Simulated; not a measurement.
The magnon branches computed for GdMgNi4, space group F-43m.

Level of theory: PBEsol with U = 6 eV on Gd f; plane-wave spin-polarised DFT, collinear, default PAW files, exchange couplings from one run's states. Run with cutoff 420 eV, 8×8×8 k-mesh, Fermi-Dirac occupations, smearing width 0.15 eV, search for lower states off, 10×10×10 mesh for the sums, bands up to c150, PAW set soft 2, starting moments 7.1 0 0 0 0 0 μB. The run is spin-polarised, with a total moment of 6.91 μB a cell. The program's warnings: filled band counts differ across k points and stability check not made. Functional: PBEsol with U = 6 eV on Gd f. The state is ferromagnetic and need not be the lowest. Couplings at constrained moments. Couplings of f moments are uncertain: rigid ones can be several times the constrained ones, and both can miss. The cell is a computed entry of a database, at its computed volume; whether it is the phase that this substance takes at low temperature was not checked, so the results belong to this structure alone. The program's own search for lower states was off in the run that this rests on.

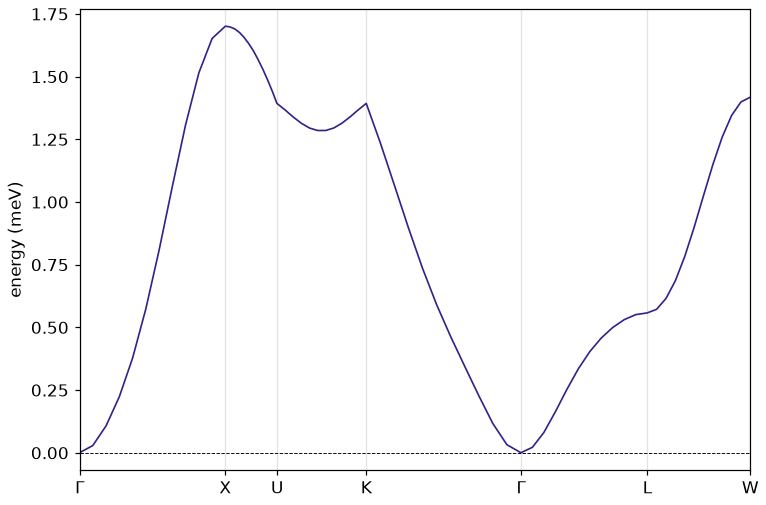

Magnon branches along the path.

Q: What does this show?

Without anisotropy a common turn of all spins costs nothing, so the lowest branch starts at zero at Γ. It rises as q², as in a ferromagnet. On this path the spectrum ends at 1.70 meV (at X). No branch goes negative on this path.

Cost of the run (SCF, exchange couplings and bands, from a saved state, PBEsol+U, spin-polarised, GdMgNi4, 6 atoms, k-mesh 8×8×8, cutoff 420 eV): 16 min of wall time on 4 threads of Arm Neoverse V1, shared host. The earlier runs whose files it reads are not counted.

[Hosts, paths, dates, database ids (printed as entryN), source tags and the programs' standing remarks are cut or masked in the printed files.]

[Where a cell is said to come from a database of computed structures, the database is the Materials Project.]
